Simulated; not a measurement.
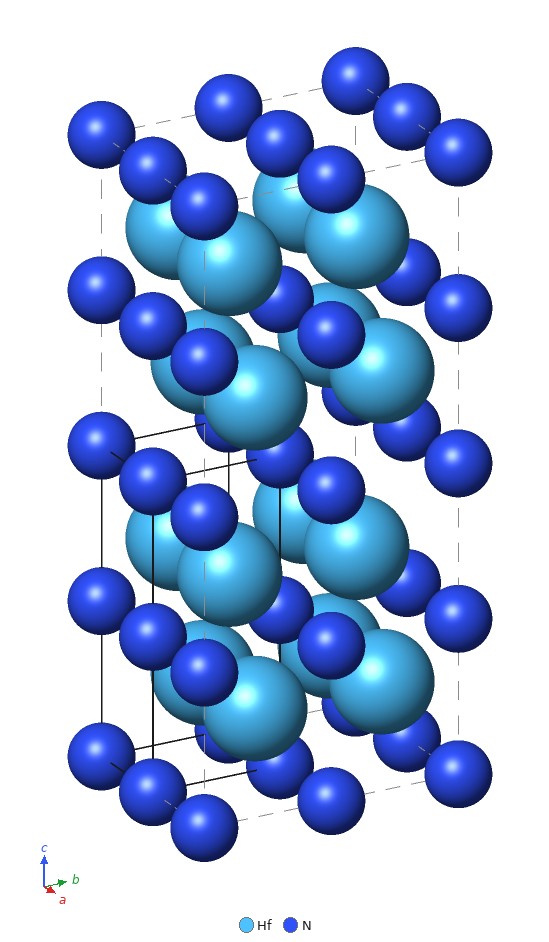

Spheres-only representation of a periodic structure, projected slightly off an axis. The conventional unit cell (solid box) is repeated to 2×2×2 cells.

The structure is one of HfN. The lattice is primitive hexagonal and the space group P6_3/mmc (No. 194). Type of structure: anti-NiAs type. Cell content 2 Hf, 2 N; Z = 2.

Provenance: a structure listed in the Materials Project. It was relaxed with the program, DFT LDA, scalar-relativistic, plane waves, PAW under a constraint or pressure on the cell, so some stress remains.

At this level of theory the run's own cell isn't at rest (compressed, at 18 GPa), so its distances can differ from those at equilibrium, the more so the softer the solid.

Cost: the LDA cell relaxation behind this (4 atoms in its input) took 4.3 min on one thread of Intel Xeon at 2.5 GHz (Skylake/Cascade Lake), with a peak memory of 0.54 GiB. The host was shared, so the time is rough. The program was a development build.
